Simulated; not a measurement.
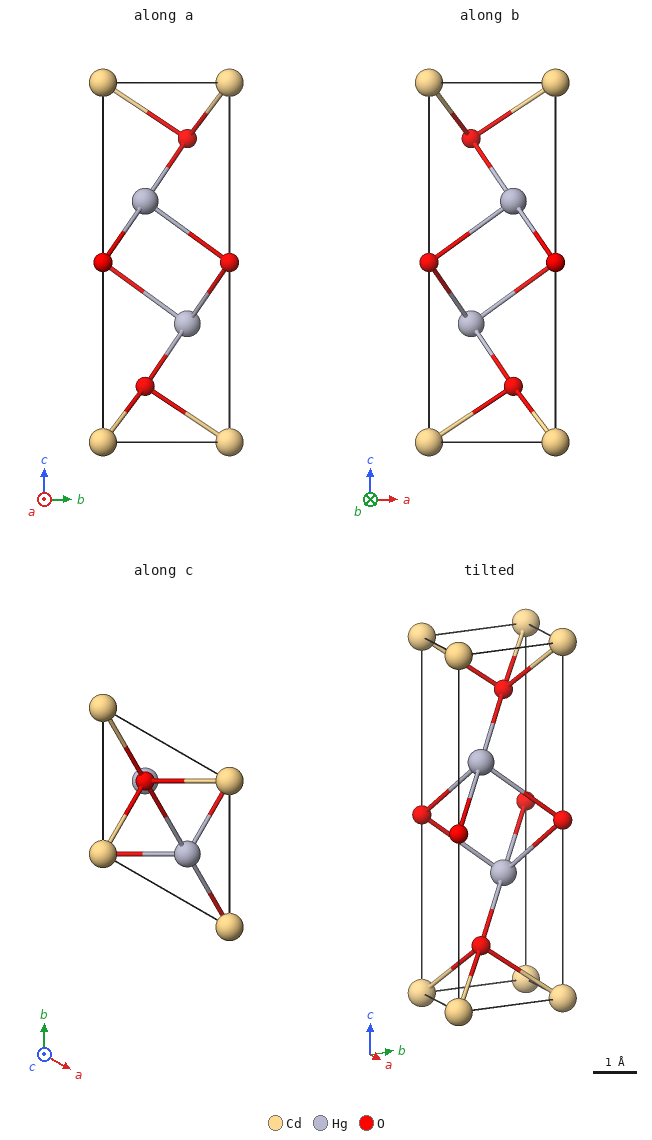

Ball-and-stick representation of a periodic structure, projected along the a axis, along the b axis, along the c axis and slightly off an axis. One conventional unit cell is framed, with atoms on its boundary repeated.

Lattice parameters: a = 3.4404 Å, b = 3.4404 Å, c = 8.4654 Å, α = 90.000°, β = 90.000°, γ = 120.000°.

Q: Record the structure as a CIF with its space group and independent sites, with free fractional coordinates to two decimals.

A:
```cif
data_structure
_symmetry_space_group_name_H-M 'P -3 m 1'
_symmetry_Int_Tables_number 164
_cell_length_a 3.4404
_cell_length_b 3.4404
_cell_length_c 8.4654
_cell_angle_alpha 90.000
_cell_angle_beta 90.000
_cell_angle_gamma 120.000
_cell_volume 86.78
loop_
_atom_site_label
_atom_site_type_symbol
_atom_site_symmetry_multiplicity
_atom_site_Wyckoff_symbol
_atom_site_fract_x
_atom_site_fract_y
_atom_site_fract_z
_atom_site_occupancy
Cd1 Cd 1 a 0.00 0.00 0.00 1
Hg1 Hg 2 d 0.3333 0.6667 0.33 1
O1 O 2 d 0.6667 0.3333 0.16 1
O2 O 1 b 0.00 0.00 0.50 1
```

It goes back to a structure type filled with these elements by a generator (whether the compound takes this form wasn't checked). Earlier steps of the study may have refined or changed the cell and positions. A calculation with the program used it as input.

Run time: the PBE single point behind this (12 atoms in its input) needed 36 s of wall time on one thread of Arm Neoverse V2, with a peak memory of 0.7 GiB. The command was `dft run input.yaml --threads 1 --pin off --max-ram 2560MiB --backend cpu --events-out ev --progress --plain --runs-dir out`. The host was shared, so the time is rough. The program was a development build.
